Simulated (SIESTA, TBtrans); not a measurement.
# Transport through point contact of two Al(111) tips, apexes (Al and Al) 2.71 Å apart as built, 3 x 3 cell, first of a series, part 2 of 4

The experiment to be met: the first peak of the conductance histogram of aluminium at 4.2 K lies at about 0.8 G0 and is taken as a one-atom contact (Quantum properties of atomic-sized conductors (review, 2002), arXiv cond-mat/0208239). Aim: the trend of the conductance over a series that starts from point contact of two Al(111) tips, apexes (Al and Al) 2.71 Å apart as built, 3 x 3 cell. The current runs along the third cell vector; the first and last atoms are layers of the leads.

SIESTA 5.4.2 and TBtrans 5.4.2; PBE, numerical atomic orbitals (DZP), PseudoDojo norm-conserving files converted to PSML; Green functions with half-infinite leads (the session's first sound run).

So far. Step 2 (The electrode): SIESTA lists orbital radii in bohr. The longest on the lead's atoms, 7.97 bohr, is 4.22 Å, so two such orbitals overlap up to 8.43 Å; the nearest atoms of layers two apart are 9.47 Å apart. The projectors of the pseudopotentials let the Hamiltonian reach a little farther than the overlap. Step 3 (Self-consistent junction, 0 V, case apex distance 2.71 …): This run is periodic; the leads' self-energies come in only at the next step.

## Step 4: T(E) at 0 V, case apex distance 2.71 Å

This step: PBE, numerical atomic orbitals (DZP), PseudoDojo norm-conserving files converted to PSML; Hamiltonian of the periodic cell between leads' self-energies (TBtrans 5.4.2).

With the Hamiltonian fixed, the transmission follows on an energy grid along the real axis; no further self-consistency is needed.

File TBT.fdf:

```
TS.Voltage 0 eV
TBT.HS DEV.TSHS
%block TBT.k
  4 0 0 0.0
  0 4 0 0.0
  0 0 1 0.0
%endblock TBT.k
%block TBT.Contour.line
  from -1.02 eV to 1.02 eV
  delta 0.04 eV
  method mid-rule
%endblock TBT.Contour.line
TBT.T.Bulk true
TBT.DOS.Gf true
TBT.T.Eig 3
TBT.Elecs.Eta 0.0001 eV
%include DEV.fdf
```

The run is started by

```sh
OMP_NUM_THREADS=1 mpirun -n 4 tbtrans TBT.fdf > s0.tbt0.out
```

What it wrote:

```text
[set-up: chosen lines alone; mixer, timer, moment and ruler lines and repeats of a warning are left out throughout]
                           *  WELCOME TO TBtrans  *
reinit: Reading from file TBT.fdf
reinit: System Label: DEV
tbt: Number of transport k-points = 10
tbt: Electronic temperature (reference)             =  300.0000 K
tbt: No applied bias
tbt:           >> Electrodes <<
tbt: >> Left
tbt:   Chemical shift                               =    0.000000 eV
tbt:   Electronic temperature                       =  300.000000 K
tbt:   Electrode self-energy imaginary Eta          =  0.1000E-03 eV
tbt: >> Right
tbt:   Chemical shift                               =    0.000000 eV
tbt:   Electronic temperature                       =  300.000000 K
tbt:   Electrode self-energy imaginary Eta          =  0.1000E-03 eV
ts:              >> TBtrans contour <<
 Left principal cell is extending out with 3456 elements:
    Atom 19 connects with atom 2
    Orbital 245 connects with orbital 24
    Hamiltonian value: |H(245,17574)|@R=2 =  0.108E-06 eV
    Overlap          :  S(245,17574)|@R=2 =   0.00
 Right principal cell is extending out with 3456 elements:
    Atom 2 connects with atom 19
    Orbital 24 connects with orbital 245
    Hamiltonian value: |H(24,26570)|@R=-2 =  0.108E-06 eV
    Overlap          :  S(24,26570)|@R=-2 =   0.00
Region (17): [A]-device
  [ 28 -- 44 ]
  [ 1 -- 27 ]
  [ 28 -- 32 ]
  [ 45 -- 71 ]
  [ 32 -- 44 ]
Region (2): [TRI] device region
tbt: [memory] sum of electrode and sparse: 68.356 MB
tbt: Estimated file size of DEV.TBT.nc: 1.818 MB
[...]
Currents (ensure entire Fermi function window):
Left -> Right, V [V] / I [A]:  0.00000     V /  0.00000     A
Left -> Right, V [V] / P [W]:  0.00000     V /  0.00000     W
```

Elapsed: 9.9 min, on 4 MPI ranks of Arm Neoverse V1, shared host; peak memory 0.58 GiB.

This step gave:

* transmission at the Fermi level: 1.074
* open channels of the lead: 12.06
* conductance: 1.092 G₀

One spin. Transmission against energy, zero at the Fermi level:

| energy (eV) | transmission |
| --- | --- |
| -1.000 | 0.919 |
| -0.880 | 0.942 |
| -0.760 | 0.939 |
| -0.640 | 0.953 |
| -0.520 | 0.986 |
| -0.400 | 0.995 |
| -0.280 | 1.04 |
| -0.160 | 1.13 |
| -0.120 | 1.22 |
| -0.040 | 1.06 |
| 0.000 | 1.07 |
| 0.040 | 1.10 |
| 0.160 | 1.20 |
| 0.280 | 1.28 |
| 0.400 | 1.22 |
| 0.520 | 1.28 |
| 0.640 | 1.36 |
| 0.760 | 1.50 |
| 0.880 | 1.60 |
| 1.000 | 1.71 |

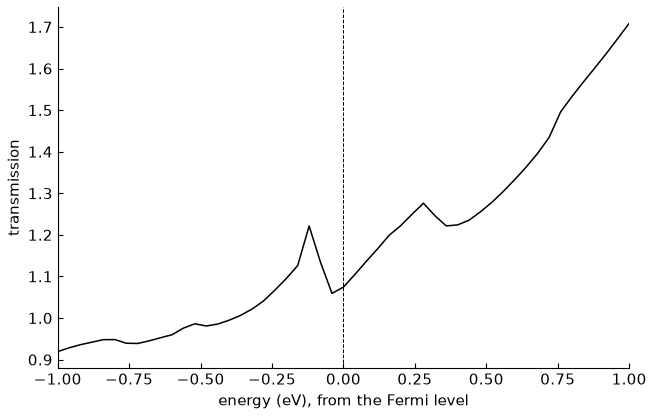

Transmission against energy.

At the mean Fermi level; k in fractions of b1, b2. Transmission by k:

| k1 | k2 | weight | t |
| --- | --- | --- | --- |
| -0.25 | 5.68e-18 | 0.125 | 1.114 |
| 0 | 0 | 0.0625 | 1.077 |
| 0.5 | -1.14e-17 | 0.0625 | 0.6567 |
| -0.25 | 0.25 | 0.125 | 1.243 |
| 0 | 0.25 | 0.125 | 1.114 |
| 0.25 | 0.25 | 0.125 | 1.114 |
| 0.5 | 0.25 | 0.125 | 1.243 |
| -0.25 | 0.5 | 0.125 | 1.243 |
| 0 | 0.5 | 0.0625 | 0.6567 |
| 0.5 | 0.5 | 0.0625 | 0.6567 |

One spin. Open channels of the lead against energy, zero at the Fermi level:

| energy (eV) | open channels of the lead |
| --- | --- |
| -1.000 | 11.3 |
| -0.800 | 12.1 |
| -0.600 | 12.1 |
| -0.400 | 10.9 |
| -0.200 | 12.4 |
| 0.000 | 12.1 |
| 0.200 | 11.7 |
| 0.400 | 12.1 |
| 0.600 | 12.4 |
| 0.800 | 13.9 |
| 1.000 | 15.1 |

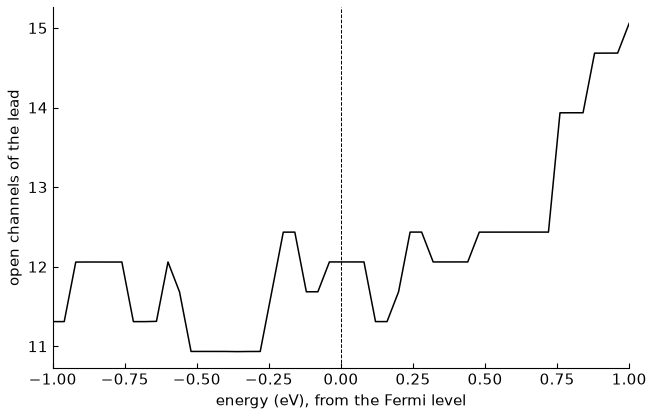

Open channels of the lead against energy.

Eigenchannel transmission against energy, zero at the Fermi level:

| energy (eV) | channel 1 | channel 2 | channel 3 |
| --- | --- | --- | --- |
| -1.000 | 0.775 | 0.0746 | 0.0696 |
| -0.920 | 0.773 | 0.0859 | 0.0770 |
| -0.800 | 0.759 | 0.103 | 0.0867 |
| -0.720 | 0.752 | 0.105 | 0.0825 |
| -0.600 | 0.749 | 0.112 | 0.0983 |
| -0.520 | 0.734 | 0.152 | 0.101 |
| -0.400 | 0.770 | 0.121 | 0.104 |
| -0.320 | 0.789 | 0.123 | 0.109 |
| -0.200 | 0.814 | 0.150 | 0.131 |
| -0.120 | 0.806 | 0.235 | 0.180 |
| 0.000 | 0.790 | 0.166 | 0.119 |
| 0.120 | 0.831 | 0.193 | 0.143 |
| 0.200 | 0.852 | 0.209 | 0.160 |
| 0.320 | 0.833 | 0.214 | 0.199 |
| 0.400 | 0.852 | 0.206 | 0.165 |
| 0.480 | 0.868 | 0.215 | 0.172 |
| 0.600 | 0.879 | 0.254 | 0.200 |
| 0.720 | 0.900 | 0.288 | 0.246 |
| 0.800 | 0.912 | 0.331 | 0.289 |
| 0.880 | 0.917 | 0.365 | 0.318 |
| 1.000 | 0.926 | 0.418 | 0.364 |

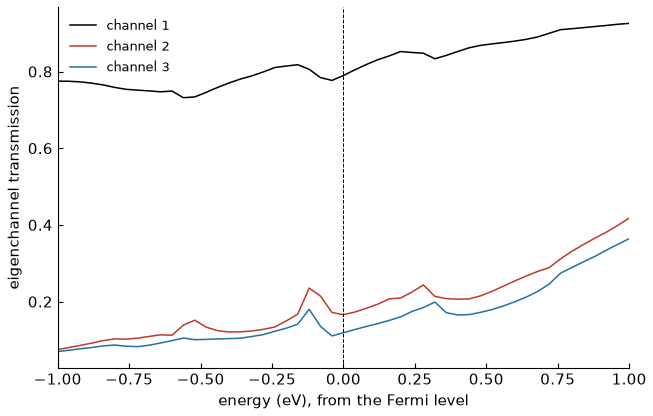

Eigenchannel transmission, plotted against energy.

The conductance is 1.09 G0. The largest eigenchannels at the Fermi level pass 0.79, 0.17 and 0.12 (means over the transverse mesh). By hand: With G0 = 2e²/h = 77.48 µS, G = 1.09 × 77.48 µS = 84.6 µS, a resistance of 11.8 kΩ a cell.

## Step 5: The junction at zero bias, case apex distance 2.86 Å

This step: PBE, numerical atomic orbitals (DZP), PseudoDojo norm-conserving files converted to PSML; periodic run of the junction (SIESTA 5.4.2).

Changed here: apex distance 2.86 Å.

File DEV.fdf:

```
SystemLabel DEV
NumberOfAtoms 71
NumberOfSpecies 1
%block ChemicalSpeciesLabel
  1 13 Al
%endblock ChemicalSpeciesLabel
LatticeConstant 1.0 Ang
%block LatticeVectors
  8.570134 0.000000 0.000000
  4.285067 7.421954 0.000000
  0.000000 0.000000 25.951701
%endblock LatticeVectors
AtomicCoordinatesFormat Ang
%block AtomicCoordinatesAndAtomicSpecies
  0.000000 0.000000 1.166248 1
  1.428356 2.473985 1.166248 1
  2.856711 4.947969 1.166248 1
  2.856711 0.000000 1.166248 1
  4.285067 2.473985 1.166248 1
  5.713423 4.947969 1.166248 1
  5.713423 0.000000 1.166248 1
  7.141778 2.473985 1.166248 1
  8.570134 4.947969 1.166248 1
  1.428356 0.824662 3.498743 1
  2.856711 3.298646 3.498743 1
  4.285067 5.772631 3.498743 1
  4.285067 0.824662 3.498743 1
  5.713423 3.298646 3.498743 1
  7.141778 5.772631 3.498743 1
  7.141778 0.824662 3.498743 1
  8.570134 3.298646 3.498743 1
  9.998490 5.772631 3.498743 1
  2.856711 1.649323 5.831238 1
  4.285067 4.123308 5.831238 1
  5.713423 6.597292 5.831238 1
  5.713423 1.649323 5.831238 1
  7.141778 4.123308 5.831238 1
  8.570134 6.597292 5.831238 1
  8.570134 1.649323 5.831238 1
  9.998490 4.123308 5.831238 1
  11.426846 6.597292 5.831238 1
  5.713423 4.947969 8.163733 1
  4.285067 2.473985 8.163733 1
  7.141778 2.473985 8.163733 1
  5.713423 3.298646 10.379603 1
  5.713423 3.298646 13.239603 1
  5.713423 4.947969 15.455473 1
  4.285067 2.473985 15.455473 1
  7.141778 2.473985 15.455473 1
  2.856711 1.649323 17.787969 1
  4.285067 4.123308 17.787969 1
  5.713423 6.597292 17.787969 1
  5.713423 1.649323 17.787969 1
  7.141778 4.123308 17.787969 1
  8.570134 6.597292 17.787969 1
  8.570134 1.649323 17.787969 1
  9.998490 4.123308 17.787969 1
  11.426846 6.597292 17.787969 1
  0.000000 0.000000 20.120464 1
  1.428356 2.473985 20.120464 1
  2.856711 4.947969 20.120464 1
  2.856711 0.000000 20.120464 1
  4.285067 2.473985 20.120464 1
  5.713423 4.947969 20.120464 1
  5.713423 0.000000 20.120464 1
  7.141778 2.473985 20.120464 1
  8.570134 4.947969 20.120464 1
  1.428356 0.824662 22.452959 1
  2.856711 3.298646 22.452959 1
  4.285067 5.772631 22.452959 1
  4.285067 0.824662 22.452959 1
  5.713423 3.298646 22.452959 1
  7.141778 5.772631 22.452959 1
  7.141778 0.824662 22.452959 1
  8.570134 3.298646 22.452959 1
  9.998490 5.772631 22.452959 1
  2.856711 1.649323 24.785454 1
  4.285067 4.123308 24.785454 1
  5.713423 6.597292 24.785454 1
  5.713423 1.649323 24.785454 1
  7.141778 4.123308 24.785454 1
  8.570134 6.597292 24.785454 1
  8.570134 1.649323 24.785454 1
  9.998490 4.123308 24.785454 1
  11.426846 6.597292 24.785454 1
%endblock AtomicCoordinatesAndAtomicSpecies
XC.Functional GGA
XC.Authors PBE
PAO.BasisSize DZP
PAO.EnergyShift 0.01 Ry
PAO.SplitNorm 0.15
Mesh.Cutoff 250 Ry
ElectronicTemperature 300 K
Spin non-polarized
MaxSCFIterations 200
SCF.MustConverge true
SCF.DM.Tolerance 0.0001
SCF.H.Tolerance 0.001 eV
SCF.Mixer.Method Pulay
SCF.Mixer.Weight 0.05
SCF.Mixer.History 10
WriteMullikenPop 1
%block kgrid.MonkhorstPack
  4 0 0 0.0
  0 4 0 0.0
  0 0 2 0.0
%endblock kgrid.MonkhorstPack
%block TS.Elecs
  Left
  Right
%endblock TS.Elecs
%block TS.Elec.Left
  HS ELEC.TSHS
  chemical-potential Left
  semi-inf-direction -A3
  electrode-position 1
  bulk false
  Eta 0.0001 eV
  Out-of-core true
  tbt.Out-of-core false
%endblock TS.Elec.Left
%block TS.Elec.Right
  HS ELEC.TSHS
  chemical-potential Right
  semi-inf-direction +A3
  electrode-position end -1
  bulk false
  Eta 0.0001 eV
  Out-of-core true
  tbt.Out-of-core false
%endblock TS.Elec.Right
%block TS.ChemPots
  Left
  Right
%endblock TS.ChemPots
%block TS.ChemPot.Left
  mu V/2
  contour.eq
    begin
      C-Left
      T-Left
    end
%endblock TS.ChemPot.Left
%block TS.Contour.C-Left
  part circle
  from -30.0 eV + V/2 to -10 kT + V/2
  points 25
  method g-legendre
%endblock TS.Contour.C-Left
%block TS.Contour.T-Left
  part tail
  from prev to inf
  points 10
  method g-fermi
%endblock TS.Contour.T-Left
%block TS.ChemPot.Right
  mu -V/2
  contour.eq
    begin
      C-Right
      T-Right
    end
%endblock TS.ChemPot.Right
%block TS.Contour.C-Right
  part circle
  from -30.0 eV - V/2 to -10 kT - V/2
  points 25
  method g-legendre
%endblock TS.Contour.C-Right
%block TS.Contour.T-Right
  part tail
  from prev to inf
  points 10
  method g-fermi
%endblock TS.Contour.T-Right
TS.Elecs.Neglect.Principal true
TS.Contours.Eq.Pole 2.5 eV
%block TS.Contours.nEq
  neq
%endblock TS.Contours.nEq
%block TS.Contour.nEq.neq
  part line
  from -|V|/2 - 5 kT to |V|/2 + 5 kT
  delta 0.02 eV
  method mid-rule
%endblock TS.Contour.nEq.neq
SaveElectrostaticPotential true
DM.UseSaveDM true
SolutionMethod diagon
TS.HS.Save true
```

The run is started by

```sh
OMP_NUM_THREADS=1 mpirun -n 4 siesta DEV.fdf > s1.scf0.out
```

What it wrote:

```text
[...]
initatomlists: Number of atoms, orbitals, and projectors:     71   923  1278
siesta: k-grid: Number of k-points = 23
Attempting to read DM from file... Failed...
InitMesh: MESH = 72 x 72 x 250 = 1296000
[...]
iscf     Eharris(eV)        E_KS(eV)     FreeEng(eV)     dDmax    Ef(eV) dHmax(eV)
[...]
scf:   16    -4460.758171    -4460.758161    -4460.825457  0.000121 -4.405842  0.002069
   scf:   17    -4460.758168    -4460.758165    -4460.825461  0.000051 -4.405884  0.001288
   scf:   18    -4460.758175    -4460.758170    -4460.825466  0.000109 -4.405916  0.000434
   scf:   19    -4460.758174    -4460.758172    -4460.825467  0.000021 -4.405893  0.000430
[...]
SCF Convergence by DM+H criterion
max |DM_out - DM_in|         :     0.0000206968
max |H_out - H_in|      (eV) :     0.0004300257
SCF cycle converged after 19 iterations
siesta:         Total =   -4460.758172
siesta:         Fermi =      -4.405893
dhscf: Vacuum level (max, mean) =   -0.470783   -0.522003 eV
Job completed
```

The job ended after 9.7 min (4 MPI ranks; peak memory 2.1 GiB).

## Step 6: Transmission at zero bias, case apex distance 2.86 Å

This step: PBE, numerical atomic orbitals (DZP), PseudoDojo norm-conserving files converted to PSML; Hamiltonian of the periodic cell between leads' self-energies (TBtrans 5.4.2).

TBT.fdf is that of step 4.

The run is started by

```sh
OMP_NUM_THREADS=1 mpirun -n 4 tbtrans TBT.fdf > s1.tbt0.out
```

What it wrote:

```text
[set-up: chosen lines alone; mixer, timer, moment and ruler lines and repeats of a warning are left out throughout]
                           *  WELCOME TO TBtrans  *
reinit: Reading from file TBT.fdf
reinit: System Label: DEV
tbt: Number of transport k-points = 10
tbt: Electronic temperature (reference)             =  300.0000 K
tbt: No applied bias
tbt:           >> Electrodes <<
tbt: >> Left
tbt:   Chemical shift                               =    0.000000 eV
tbt:   Electronic temperature                       =  300.000000 K
[...]
Overlap          :  S(245,17574)|@R=2 =   0.00
 Right principal cell is extending out with 3456 elements:
    Atom 2 connects with atom 19
    Orbital 24 connects with orbital 245
    Hamiltonian value: |H(24,26570)|@R=-2 =  0.108E-06 eV
    Overlap          :  S(24,26570)|@R=-2 =   0.00
Region (17): [A]-device
  [ 28 -- 44 ]
  [ 1 -- 27 ]
  [ 28 -- 32 ]
  [ 45 -- 71 ]
  [ 32 -- 44 ]
Region (2): [TRI] device region
tbt: [memory] sum of electrode and sparse: 68.352 MB
tbt: Estimated file size of DEV.TBT.nc: 1.818 MB
[...]
Currents (ensure entire Fermi function window):
Left -> Right, V [V] / I [A]:  0.00000     V /  0.00000     A
Left -> Right, V [V] / P [W]:  0.00000     V /  0.00000     W
```

Wall time 9.9 min (4 MPI ranks); peak memory 0.59 GiB.

One spin. Transmission against energy, zero at the Fermi level:

| energy (eV) | transmission |
| --- | --- |
| -1.000 | 0.947 |
| -0.880 | 0.961 |
| -0.760 | 0.956 |
| -0.640 | 0.963 |
| -0.520 | 0.985 |
| -0.400 | 1.00 |
| -0.280 | 1.04 |
| -0.160 | 1.10 |
| -0.120 | 1.17 |
| -0.040 | 1.04 |
| 0.000 | 1.06 |
| 0.040 | 1.09 |
| 0.160 | 1.16 |
| 0.280 | 1.22 |
| 0.400 | 1.18 |
| 0.520 | 1.22 |
| 0.640 | 1.28 |
| 0.760 | 1.38 |
| 0.880 | 1.46 |
| 1.000 | 1.54 |

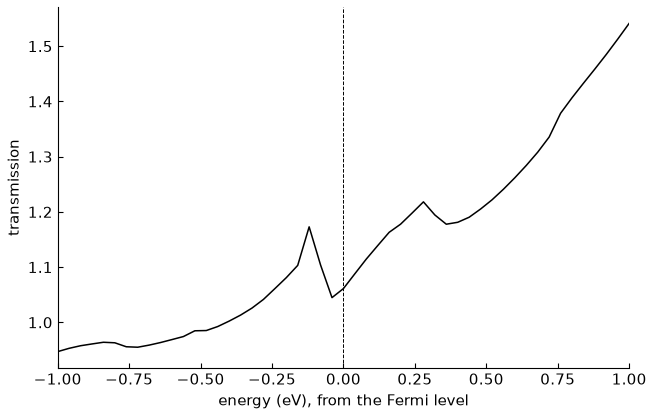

Transmission, plotted against energy.

The conductance is 1.07 G0, 1.6 % under that of the case apex distance 2.71 Å. The largest eigenchannels at the Fermi level pass 0.87, 0.11 and 0.080 (means over the transverse mesh).

## Step 7: Self-consistent junction, 0 V, case apex distance 3.26 Å

This step: PBE, numerical atomic orbitals (DZP), PseudoDojo norm-conserving files converted to PSML; periodic run of the junction (SIESTA 5.4.2).

Changed here: apex distance 3.26 Å.

DEV.fdf: that of step 5 with these lines changed.

```diff
@@ -10,3 +10,3 @@
   4.285067 7.421954 0.000000
-  0.000000 0.000000 25.951701
+  0.000000 0.000000 26.351701
 %endblock LatticeVectors
@@ -45,42 +45,42 @@
   5.713423 3.298646 10.379603 1
-  5.713423 3.298646 13.239603 1
-  5.713423 4.947969 15.455473 1
-  4.285067 2.473985 15.455473 1
-  7.141778 2.473985 15.455473 1
-  2.856711 1.649323 17.787969 1
-  4.285067 4.123308 17.787969 1
-  5.713423 6.597292 17.787969 1
-  5.713423 1.649323 17.787969 1
-  7.141778 4.123308 17.787969 1
-  8.570134 6.597292 17.787969 1
-  8.570134 1.649323 17.787969 1
-  9.998490 4.123308 17.787969 1
-  11.426846 6.597292 17.787969 1
-  0.000000 0.000000 20.120464 1
-  1.428356 2.473985 20.120464 1
-  2.856711 4.947969 20.120464 1
-  2.856711 0.000000 20.120464 1
-  4.285067 2.473985 20.120464 1
-  5.713423 4.947969 20.120464 1
-  5.713423 0.000000 20.120464 1
-  7.141778 2.473985 20.120464 1
-  8.570134 4.947969 20.120464 1
-  1.428356 0.824662 22.452959 1
-  2.856711 3.298646 22.452959 1
-  4.285067 5.772631 22.452959 1
-  4.285067 0.824662 22.452959 1
-  5.713423 3.298646 22.452959 1
-  7.141778 5.772631 22.452959 1
-  7.141778 0.824662 22.452959 1
-  8.570134 3.298646 22.452959 1
-  9.998490 5.772631 22.452959 1
-  2.856711 1.649323 24.785454 1
-  4.285067 4.123308 24.785454 1
-  5.713423 6.597292 24.785454 1
-  5.713423 1.649323 24.785454 1
-  7.141778 4.123308 24.785454 1
-  8.570134 6.597292 24.785454 1
-  8.570134 1.649323 24.785454 1
-  9.998490 4.123308 24.785454 1
-  11.426846 6.597292 24.785454 1
+  5.713423 3.298646 13.639603 1
+  5.713423 4.947969 15.855473 1
+  4.285067 2.473985 15.855473 1
+  7.141778 2.473985 15.855473 1
+  2.856711 1.649323 18.187969 1
+  4.285067 4.123308 18.187969 1
+  5.713423 6.597292 18.187969 1
+  5.713423 1.649323 18.187969 1
+  7.141778 4.123308 18.187969 1
+  8.570134 6.597292 18.187969 1
+  8.570134 1.649323 18.187969 1
+  9.998490 4.123308 18.187969 1
+  11.426846 6.597292 18.187969 1
+  0.000000 0.000000 20.520464 1
+  1.428356 2.473985 20.520464 1
+  2.856711 4.947969 20.520464 1
+  2.856711 0.000000 20.520464 1
+  4.285067 2.473985 20.520464 1
+  5.713423 4.947969 20.520464 1
+  5.713423 0.000000 20.520464 1
+  7.141778 2.473985 20.520464 1
+  8.570134 4.947969 20.520464 1
+  1.428356 0.824662 22.852959 1
+  2.856711 3.298646 22.852959 1
+  4.285067 5.772631 22.852959 1
+  4.285067 0.824662 22.852959 1
+  5.713423 3.298646 22.852959 1
+  7.141778 5.772631 22.852959 1
+  7.141778 0.824662 22.852959 1
+  8.570134 3.298646 22.852959 1
+  9.998490 5.772631 22.852959 1
+  2.856711 1.649323 25.185454 1
+  4.285067 4.123308 25.185454 1
+  5.713423 6.597292 25.185454 1
+  5.713423 1.649323 25.185454 1
+  7.141778 4.123308 25.185454 1
+  8.570134 6.597292 25.185454 1
+  8.570134 1.649323 25.185454 1
+  9.998490 4.123308 25.185454 1
+  11.426846 6.597292 25.185454 1
 %endblock AtomicCoordinatesAndAtomicSpecies
```

The run is started by

```sh
OMP_NUM_THREADS=1 mpirun -n 4 siesta DEV.fdf > s2.scf0.out
```

What it wrote:

```text
[...]
initatomlists: Number of atoms, orbitals, and projectors:     71   923  1278
siesta: k-grid: Number of k-points = 23
Attempting to read DM from file... Failed...
InitMesh: MESH = 72 x 72 x 256 = 1327104
[...]
iscf     Eharris(eV)        E_KS(eV)     FreeEng(eV)     dDmax    Ef(eV) dHmax(eV)
[...]
scf:   15    -4460.480852    -4460.480839    -4460.547884  0.000072 -4.406031  0.002189
   scf:   16    -4460.480871    -4460.480856    -4460.547897  0.000168 -4.406154  0.001562
   scf:   17    -4460.480868    -4460.480862    -4460.547902  0.000069 -4.406175  0.001208
   scf:   18    -4460.480873    -4460.480868    -4460.547906  0.000098 -4.406181  0.000577
[...]
SCF Convergence by DM+H criterion
max |DM_out - DM_in|         :     0.0000975614
max |H_out - H_in|      (eV) :     0.0005770934
SCF cycle converged after 18 iterations
siesta:         Total =   -4460.480868
siesta:         Fermi =      -4.406181
dhscf: Vacuum level (max, mean) =   -0.443673   -0.492108 eV
Job completed
```

Elapsed: 9.3 min, on 4 MPI ranks; peak memory 2.1 GiB.

## Step 8: T(E) at 0 V, case apex distance 3.26 Å

This step: PBE, numerical atomic orbitals (DZP), PseudoDojo norm-conserving files converted to PSML; Hamiltonian of the periodic cell between leads' self-energies (TBtrans 5.4.2).

TBT.fdf is that of step 6.

The run is started by

```sh
OMP_NUM_THREADS=1 mpirun -n 4 tbtrans TBT.fdf > s2.tbt0.out
```

What it wrote:

```text
[set-up: chosen lines alone; mixer, timer, moment and ruler lines and repeats of a warning are left out throughout]
                           *  WELCOME TO TBtrans  *
reinit: Reading from file TBT.fdf
reinit: System Label: DEV
tbt: Number of transport k-points = 10
tbt: Electronic temperature (reference)             =  300.0000 K
tbt: No applied bias
tbt:           >> Electrodes <<
tbt: >> Left
tbt:   Chemical shift                               =    0.000000 eV
tbt:   Electronic temperature                       =  300.000000 K
[...]
Overlap          :  S(245,17574)|@R=2 =   0.00
 Right principal cell is extending out with 3456 elements:
    Atom 2 connects with atom 19
    Orbital 24 connects with orbital 245
    Hamiltonian value: |H(24,26570)|@R=-2 =  0.108E-06 eV
    Overlap          :  S(24,26570)|@R=-2 =   0.00
Region (17): [A]-device
  [ 28 -- 44 ]
  [ 1 -- 27 ]
  [ 28 -- 32 ]
  [ 45 -- 71 ]
  [ 32 -- 44 ]
Region (2): [TRI] device region
tbt: [memory] sum of electrode and sparse: 68.308 MB
tbt: Estimated file size of DEV.TBT.nc: 1.818 MB
[...]
Currents (ensure entire Fermi function window):
Left -> Right, V [V] / I [A]:  0.00000     V /  0.00000     A
Left -> Right, V [V] / P [W]:  0.00000     V /  0.00000     W
```

The job ended after 10 min (4 MPI ranks; peak memory 0.59 GiB).

One spin. Transmission against energy, zero at the Fermi level:

| energy (eV) | transmission |
| --- | --- |
| -1.000 | 1.02 |
| -0.880 | 1.02 |
| -0.760 | 1.02 |
| -0.640 | 1.02 |
| -0.520 | 1.02 |
| -0.400 | 1.04 |
| -0.280 | 1.05 |
| -0.160 | 1.06 |
| -0.120 | 1.09 |
| -0.040 | 1.03 |
| 0.000 | 1.04 |
| 0.040 | 1.06 |
| 0.160 | 1.07 |
| 0.280 | 1.09 |
| 0.400 | 1.07 |
| 0.520 | 1.08 |
| 0.640 | 1.09 |
| 0.760 | 1.11 |
| 0.880 | 1.13 |
| 1.000 | 1.16 |

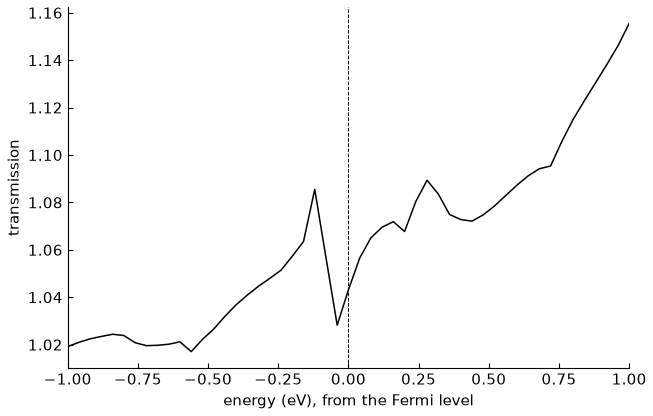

Transmission, plotted against energy.

The conductance is 1.05 G0, 4.1 % under that of the case apex distance 2.71 Å. The largest eigenchannels at the Fermi level pass 0.98, 0.037 and 0.026 (means over the transverse mesh).

(Part 2 of 4 ends here.)

[Logs are printed without paths, hosts, clocks, repeated set-up lines and the standing remarks that a program may print on its own settings, such as how far it seeks lower states.]

[Hosts, paths, dates, database ids (printed as entryN), source tags and the programs' standing remarks are cut or masked in the printed files.]

[The hand estimate by Mott's formula is printed only where it lies within 25 % of the full integral.]
